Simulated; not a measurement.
**KNi2S2: single-point calculation**

The run: single-point calculation of KNi2S2 (I4/mmm, 5 atoms in the cell). Method and program: DFT PBE, scalar-relativistic, plane waves, PAW, spin-polarised.

The structure derives from an entry of the Crystallography Open Database. Figures and captions count atoms from 1; the log counts them from 0 in places.

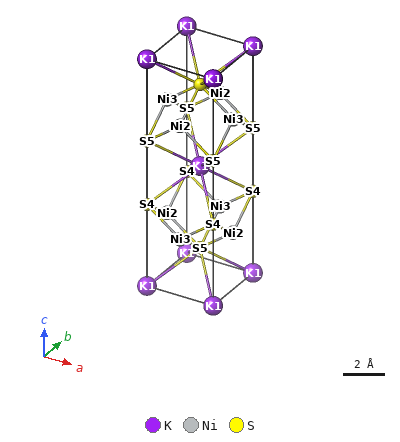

Fig. 1: The structure (ball-and-stick view of the cell 2 times as large as that of the calculation, set on its symmetry axes, seen at an oblique angle; atoms are numbered from 1 in the order of the input). An atom can appear more than once, as a periodic image. Near neighbours in the periodic cell (some may lie outside the picture): K has 8 S at 3.23 Å; Ni has 4 S at 2.36 Å; S has 4 K at 3.23 Å and 4 Ni at 2.36 Å.

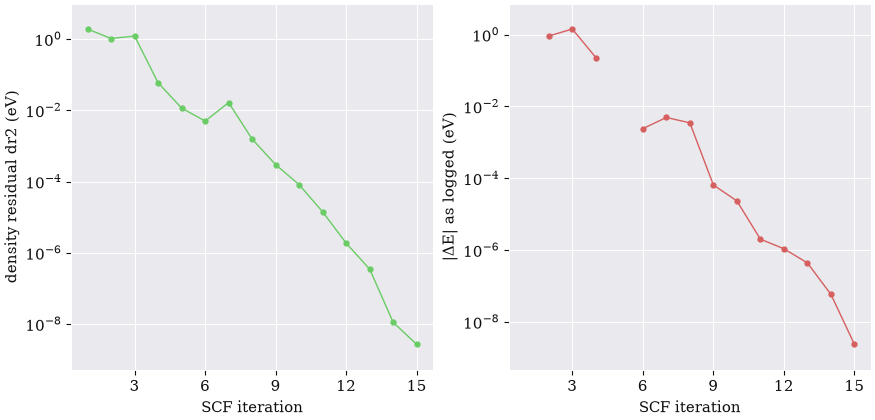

Fig. 2: Convergence of the self-consistent field: density residual dr2 and size of the energy change against the SCF iteration. The residual comes down, with one marked jump up, by a factor of about 3, at step 7.

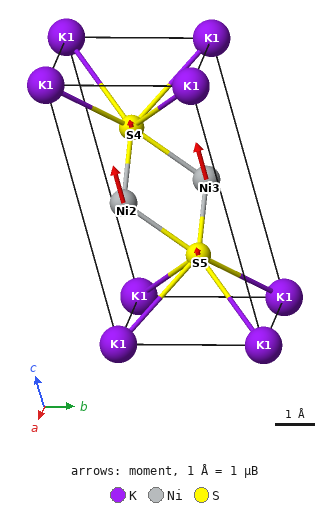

Fig. 3: Magnetic moments of the sites as red arrows (ball-and-stick view of the cell of the calculation, seen at an oblique angle; atoms are numbered from 1 in the order of the input); small moments hardly show. The run is collinear, so the axis drawn is arbitrary. Site moments: Ni2, Ni3 (1.01 μB); S4, S5 (0.21 μB). They are counted near the atoms and needn't add up to the moment of the cell.

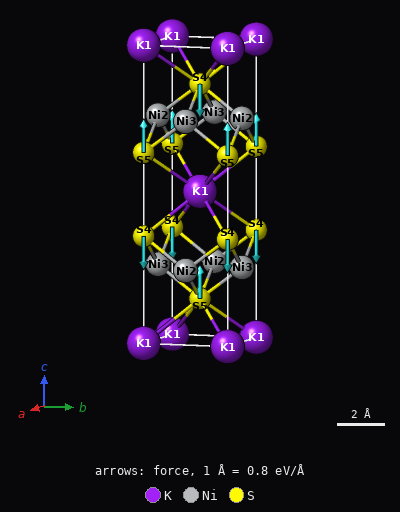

Fig. 4: Forces on the atoms as teal arrows (ball-and-stick view of the cell 2 times as large as that of the calculation, set on its symmetry axes, seen slightly off an axis; atoms are numbered from 1 in the order of the input). The largest act on S4, S5 (1.19 eV/Å). The geometry is not a stationary point of this energy.

The input that produced these results follows, with the program's output.

### Input
```yaml
crystal:
  lattice:
    - [0.0, -3.791, 0.0]
    - [3.791, 0.0, 0.0]
    - [-1.8955, 1.8955, 6.4145]
  atoms:
    - { symbol: K, position: [0.0, 0.0, 0.0] }
    - { symbol: Ni, position: [0.75, 0.25, 0.5], spin: 2.0 }
    - { symbol: Ni, position: [0.25, 0.75, 0.5], spin: 2.0 }
    - { symbol: S, position: [0.36, 0.36, 0.72] }
    - { symbol: S, position: [0.64, 0.64, 0.28] }
magnetization:
  spin_polarized: true
basis:
  ecutwfc: 420
  fft_grid_basis: typed
kpoints:
  mp_grid: { grid: [8, 8, 8] }
hamiltonian:
  xc: pbe
  pseudopotentials: { kind: paw }
scf:
  occupations: { method: gaussian, width: 0.05 }
output:
  forces: true
  stress: true
  eigenvalues: true
  bader: true
  write_density: true
  volumetric_format: npy
  populations: true
  elf: true
```

Launch command:
```bash
dft run input.yaml --threads 2 --pin off --max-ram 4096MiB --backend cpu --events-out ev --progress --plain --runs-dir out
```

### Output
```
Engine: dft, aarch64-unknown-linux-gnu
Pseudopotentials: kind: paw
Pseudopotential: K, paw, valence charge 9, recommended cutoff 420 eV (normal), K.paw
Pseudopotential: Ni, paw, valence charge 18, recommended cutoff 420 eV (normal), Ni.paw
Pseudopotential: S, paw, valence charge 6, recommended cutoff 420 eV (normal), S.paw
Functional definition: PBE
  parameter kappa = 0.804
  parameter beta = 0.06672455060314922
  exchange = pbe_x(kappa = kappa, mu = beta*pi^2/3)
  correlation = pbe_c(beta = beta)
Crystal: 5 atoms, lattice volume = 92.187 Å³
Basis set: ecut = 420 eV, 1817 PW (Γ), exchange–correlation on 54×54×96 points (8 copies of the dense FFT grid, shifted against one another)
Bands: 37, of which v1, the nominal top of the filled ones, is band 29 counted from 1 (28 counted from 0)
Symmetry: 16 space group operations
Space group: I4/mmm (ITA 139), of the structure as read, at distance tolerance 4.5e-5 Å
Magnetic group: BNS 139.531 (UNI 1191), of the structure as read, at distance tolerance 4.5e-5 Å
k-points: 59 of 512
Non-local potential: K, projectors of the file, l = 0: 3, l = 1: 2, l = 2: 2
Non-local potential: Ni, projectors of the file, l = 0: 3, l = 1: 2, l = 2: 3, l = 3: 1
Non-local potential: S, projectors of the file, l = 0: 2, l = 1: 2, l = 2: 2
PAW form: soft (Blöchl's): semilocal exchange-correlation on the pseudo side does not see the compensation charge
PAW one-centre angular grid: K, 110 points (default); XC on 64 Gauss nodes
PAW one-centre angular grid: Ni, 590 points (default); XC on 64 Gauss nodes
PAW one-centre angular grid: S, 110 points (default); XC on 64 Gauss nodes
Initial density: superposition of atomic densities (chi_scale 0.1, normalization cell, long waves kept (reshape's long-wave potential 0.06 eV rms))
Starting moments: Σ|m| = 4 μB on 2 of 5 sites
Initial wavefunctions: pseudopotential atomic-orbital guess
Functional: x = pbe(κ = 0.804, μ = 0.2195149727645171), c = pbe(β = 0.06672455060314922)
SCF iter   1: F=—  HF=-15022.000901 eV  |F-HF|=—  |Δ(HF+E_count)|=         —  Δρ=5.94e-2 (↑3.17e-2 ↓5.94e-2)  dr2=1.92e0  dr2_m=1.48e0  M=2.872 μB ∫|m|=2.926 μB  β_m=0.30  ethr=3.10e-3  ⟨swp⟩=8.0  Hψ=18873  notcnv=0
Mixer restart at iter 1: flushing history
preconditioner: auto → Kerker (q_TF=auto, 2.518 Å⁻¹)  [metal: Δε(μ)=0.001 eV  Ē_g=9.651 eV  σ=0.050 eV  W_gap=0.01  n_scr=24 (ndim 8)  ℏωp=24.2 eV  f_vac=0.000  D(μ)=4.13/eV (n_scr^D=32)]
spin=Collinear: Kerker preconditioning applied to the charge; magnetization (m = ρ↑ − ρ↓) channel mixes plain (no charge-response kernel on spin).
SCF iter   2: F=—  HF=-15022.921084 eV  |F-HF|=—  |Δ(HF+E_count)|=   9.20e-1  Δρ=4.50e-2 (↑2.78e-2 ↓4.50e-2)  dr2=1.04e0  dr2_m=9.88e-1  M=2.776 μB ∫|m|=2.839 μB  β_m=0.63  ethr=3.10e-3  ⟨swp⟩=2.0  Hψ=5927  notcnv=0  defer=355
SCF iter   3: F=—  HF=-15024.364444 eV  |F-HF|=—  |Δ(HF+E_count)|=    1.44e0  Δρ=3.39e-2 (↑7.61e-3 ↓3.39e-2)  dr2=1.22e0  dr2_m=1.58e-1  M=2.286 μB ∫|m|=2.369 μB  β_m=0.58  ethr=1.83e-3  ⟨swp⟩=2.9  Hψ=7681  notcnv=0  defer=355
SCF iter   4: F=—  HF=-15024.133106 eV  |F-HF|=—  |Δ(HF+E_count)|=   2.31e-1  Δρ=9.12e-3 (↑5.40e-3 ↓9.12e-3)  dr2=5.94e-2  dr2_m=1.88e-2  M=2.470 μB ∫|m|=2.568 μB  β_m=0.63  ethr=1.83e-3  ⟨swp⟩=2.6  Hψ=7400  notcnv=0  defer=366
SCF iter   5: F=—  HF=-15024.186075 eV  |F-HF|=—  |Δ(HF+E_count)|=         —  Δρ=3.02e-3 (↑1.89e-3 ↓3.02e-3)  dr2=1.16e-2  dr2_m=2.09e-3  M=2.565 μB ∫|m|=2.658 μB  β_m=0.63  ethr=1.04e-4  ⟨swp⟩=2.2  Hψ=7942  notcnv=0  defer=352
Mixer restart at iter 5: flushing history
SCF iter   6: F=—  HF=-15024.188493 eV  |F-HF|=—  |Δ(HF+E_count)|=   2.42e-3  Δρ=1.67e-3 (↑1.52e-3 ↓1.67e-3)  dr2=5.00e-3  dr2_m=1.37e-3  M=2.587 μB ∫|m|=2.681 μB  β_m=0.81  ethr=2.03e-5  ⟨swp⟩=2.2  Hψ=6243  notcnv=0  defer=352
SCF iter   7: F=—  HF=-15024.193442 eV  |F-HF|=—  |Δ(HF+E_count)|=   4.95e-3  Δρ=3.46e-3 (↑1.66e-3 ↓3.46e-3)  dr2=1.65e-2  dr2_m=7.51e-4  M=2.620 μB ∫|m|=2.719 μB  β_m=0.35  ethr=8.77e-6  ⟨swp⟩=2.0  Hψ=7898  notcnv=0  defer=352  recentre
SCF iter   8: F=—  HF=-15024.189944 eV  |F-HF|=—  |Δ(HF+E_count)|=   3.50e-3  Δρ=7.35e-4 (↑6.71e-4 ↓7.35e-4)  dr2=1.56e-3  dr2_m=2.58e-4  M=2.606 μB ∫|m|=2.703 μB  β_m=0.61  ethr=8.77e-6  ⟨swp⟩=2.0  Hψ=8130  notcnv=0  defer=352
SCF iter   9: F=—  HF=-15024.190009 eV  |F-HF|=—  |Δ(HF+E_count)|=   6.51e-5  Δρ=2.29e-4 (↑2.29e-4 ↓1.90e-4)  dr2=2.99e-4  dr2_m=1.75e-6  M=2.618 μB ∫|m|=2.717 μB  β_m=0.81  ethr=2.74e-6  ⟨swp⟩=2.3  Hψ=6673  notcnv=0  defer=347
SCF iter  10: F=—  HF=-15024.190032 eV  |F-HF|=—  |Δ(HF+E_count)|=   2.34e-5  Δρ=4.57e-4 (↑1.74e-4 ↓4.57e-4)  dr2=8.16e-5  dr2_m=7.81e-5  M=2.617 μB ∫|m|=2.717 μB  β_m=0.71  ethr=5.24e-7  ⟨swp⟩=2.0  Hψ=6220  notcnv=0  defer=347
SCF iter  11: F=—  HF=-15024.190030 eV  |F-HF|=—  |Δ(HF+E_count)|=   2.01e-6  Δρ=1.50e-4 (↑1.50e-4 ↓8.32e-5)  dr2=1.41e-5  dr2_m=1.09e-5  M=2.616 μB ∫|m|=2.716 μB  β_m=0.85  ethr=1.43e-7  ⟨swp⟩=2.0  Hψ=5943  notcnv=0  defer=347
SCF iter  12: F=—  HF=-15024.190029 eV  |F-HF|=—  |Δ(HF+E_count)|=   1.09e-6  Δρ=2.31e-5 (↑2.31e-5 ↓1.63e-5)  dr2=1.86e-6  dr2_m=3.23e-8  M=2.616 μB ∫|m|=2.715 μB  β_m=0.93  ethr=2.48e-8  ⟨swp⟩=2.1  Hψ=5957  notcnv=0  defer=347
SCF iter  13: F=—  HF=-15024.190030 eV  |F-HF|=—  |Δ(HF+E_count)|=   4.38e-7  Δρ=2.12e-5 (↑6.82e-6 ↓2.12e-5)  dr2=3.48e-7  dr2_m=1.45e-7  M=2.615 μB ∫|m|=2.715 μB  β_m=0.96  ethr=3.26e-9  ⟨swp⟩=2.0  Hψ=6178  notcnv=0  defer=347
SCF iter  14: F=—  HF=-15024.190030 eV  |F-HF|=—  |Δ(HF+E_count)|=   5.83e-8  Δρ=2.99e-6 (↑8.90e-7 ↓2.99e-6)  dr2=1.11e-8  dr2_m=1.68e-9  M=2.615 μB ∫|m|=2.715 μB  β_m=0.98  ethr=6.10e-10  ⟨swp⟩=2.0  Hψ=6170  notcnv=0  defer=347
SCF iter  15: F=-15024.190030 eV  HF=-15024.190030 eV  |F-HF|=1.46e-9  |Δ(HF+E_count)|=   2.36e-9  Δρ=1.42e-6 (↑3.51e-7 ↓1.42e-6)  dr2=2.69e-9  dr2_m=3.81e-10  M=2.615 μB ∫|m|=2.715 μB  ethr=1.95e-11  ⟨swp⟩=8.8  Hψ=17039  notcnv=0
SCF 1 converged in 15 iterations: F = -15024.190030 eV  dr2 = 2.69e-9
  greatest PAW one-centre occupation: 1.001 electrons in one spin orbital (limit 2), on the Ni atom at site 2 (counted from 0), in its partial waves of l = 1
SCF converged after 15 iterations
Magnetization: 2.6154 μB (29.8077 up, 27.1923 down)
Absolute magnetization: 2.7148 μB (∫|ρ↑−ρ↓|, with the PAW one-centre terms)
Spin contamination: 0.0133 ħ² per cell (⟨S²⟩ above its minimum at these occupations)
Per-site moments (μB) at R_I (Å): [(0.014268284182222155, 1.3310188081938166), (1.008745148085721, 0.9747906073696432), (1.0087451480857212, 0.9747906073696432), (0.21015263090635014, 0.9747906073696432), (0.2101526309063502, 0.9747906073696433)]
Free energy (F): -15024.190030 eV
Harris-Foulkes:  -15024.190030 eV  (|F-HF|=1.46e-9)
Internal energy: -15024.185808 eV  (E = F + TS)
E sigma→0 (E₀):  -15024.187919 eV
Entropy (-TS):   -0.004221 eV (-0.844 meV/atom)
Fermi energy:    8.979555 eV
--- Per-component energies (eV) ---
  E_band       = -939.915496
  E_kinetic    = 1029.939611
  E_local      = -12253.901682  (includes V_loc(G=0)·N_el)
  E_nonlocal   = 1351.317804
  E_hartree    = 5295.885124
  E_xc         = -496.950637
  E_vxc        = -555.825703  (∫ρ·V_xc dr)
  E_paw        = -5249.798018  (= ΣΔE_a)
  E_vpaw       = -1103.211484  (= ΣTr[D̂ρ^β])
  E_aug_tail   = 0.001050  (compensation charges beyond the density's cutoff)
  E_ewald      = -4700.679060
  E_smearing   = -0.004221  (= −TS)
  E_closure    = 0.000000  (closes the sum)
  Σ components = -15024.190030   (vs F -15024.190030, Δ=0.00e0)
--- Forces (eV/Å), atoms counted from 1 ---
  atom   1  K      0.00000000     0.00000000     0.00000000
  atom   2  Ni     0.00000000     0.00000000     0.00000000
  atom   3  Ni     0.00000000     0.00000000    -0.00000000
  atom   4  S      0.00000000     0.00000000    -1.18919196
  atom   5  S      0.00000000     0.00000000     1.18919196
  max |Σ_I F_I| component: 6.90e-31 eV/Å
--- Stress (GPa, compression-positive) ---
       -3.539800       0.000000       0.000000
        0.000000      -3.539800       0.000000
        0.000000       0.000000      -2.529043
  P = ⅓ Tr σ = -3.2029 GPa (-32.029 kbar)
--- Band table (eV; the first three rows and the last of 118) ---
  k-point 0 ↑: bands = ["-94.9299", "-94.9221", "-55.3868", "-55.3868", "-55.3416", "-55.3416", "-55.2359", "-55.2268", "-21.2466", "-5.1365", "-5.0952", "-4.6662", "-4.6662", "-3.7691", "2.9867", "4.4506", "4.5836", "4.5836", "5.3157", "5.3157", "5.4222", "6.7910", "6.9045", "7.4289", "7.5876", "7.5876", "7.6008", "8.8916", "9.1159", "9.1159", "10.7860", "12.5315", "12.9328", "13.5683", "14.6383", "15.4431", "15.4431"]
  k-point 1 ↑: bands = ["-94.9299", "-94.9221", "-55.3868", "-55.3868", "-55.3416", "-55.3416", "-55.2359", "-55.2268", "-21.2466", "-5.2694", "-4.9311", "-4.6662", "-4.6662", "-3.8069", "3.0509", "4.4032", "4.5813", "4.5813", "5.3165", "5.3165", "5.4222", "6.8197", "6.9015", "7.4289", "7.5902", "7.5902", "7.6008", "8.7022", "9.1228", "9.1228", "10.9786", "12.5100", "12.8086", "13.6713", "14.7434", "15.4045", "15.4045"]
  k-point 2 ↑: bands = ["-94.9299", "-94.9221", "-55.3868", "-55.3868", "-55.3416", "-55.3416", "-55.2359", "-55.2268", "-21.2466", "-5.3828", "-4.7266", "-4.6662", "-4.6662", "-3.9141", "3.2300", "4.2662", "4.5758", "4.5758", "5.3184", "5.3184", "5.4223", "6.8943", "6.9081", "7.4291", "7.5964", "7.5964", "7.6008", "8.2973", "9.1399", "9.1399", "11.3968", "12.4675", "12.5745", "13.9446", "14.8346", "15.3116", "15.3116"]
  k-point 58 ↓: bands = ["-93.6939", "-93.6939", "-54.1616", "-54.1616", "-54.1043", "-54.1043", "-54.0959", "-54.0959", "-21.1931", "-4.9149", "-4.9149", "-4.6922", "-3.8079", "-3.6610", "3.3886", "3.3886", "4.9681", "5.0934", "5.0934", "6.0008", "7.0568", "7.0829", "7.0829", "7.1513", "7.8858", "7.8858", "8.1047", "8.1048", "9.1227", "9.1227", "13.0957", "13.1041", "13.9537", "13.9537", "16.2318", "16.3146", "16.3146"]
--- Löwdin populations: 5 sites ---
  site symbol       q [e]    m [muB]
     0      K      8.2885     0.0038
     1     Ni     17.3831     0.9464
     2     Ni     17.3831     0.9464
     3      S      6.6749     0.3799
     4      S      6.6749     0.3799
  spilling = 0.010447 (of n_electrons = 57.000000)
--- Bader charges: 5 sites ---
  site symbol  charge [e]  shift [e]    m [muB]
     0      K      0.7914     0.0000     0.0210
     1     Ni      0.4634     0.0027     1.0015
     2     Ni      0.4634     0.0027     1.0015
     3      S     -0.8591     0.0027     0.2958
     4      S     -0.8591     0.0027     0.2958
  estimated error of the sums over rays = 4.6e-4 e
```

### Key numbers

| quantity | value |
| --- | --- |
| outcome | converged |
| space group (tolerance 0.01 Å) | I4/mmm (139) |
| electrons treated | 57 |
| free energy | −15024.1900 eV |
| Fermi energy | 8.980 eV |
| gap on the k-point mesh | none (metallic) |
| net moment of the cell | 2.62 μB |
| integrated absolute moment | 2.71 μB |
| pressure | −3.20 GPa |
| largest force (length of the vector) | 1.189 eV/Å |
| hardware | 2 threads of Arm Neoverse N1, 98 GiB of memory available, shared host |
| wall time | 68 s (CPU time 2.2 min) |
| peak memory | 0.57 GiB |
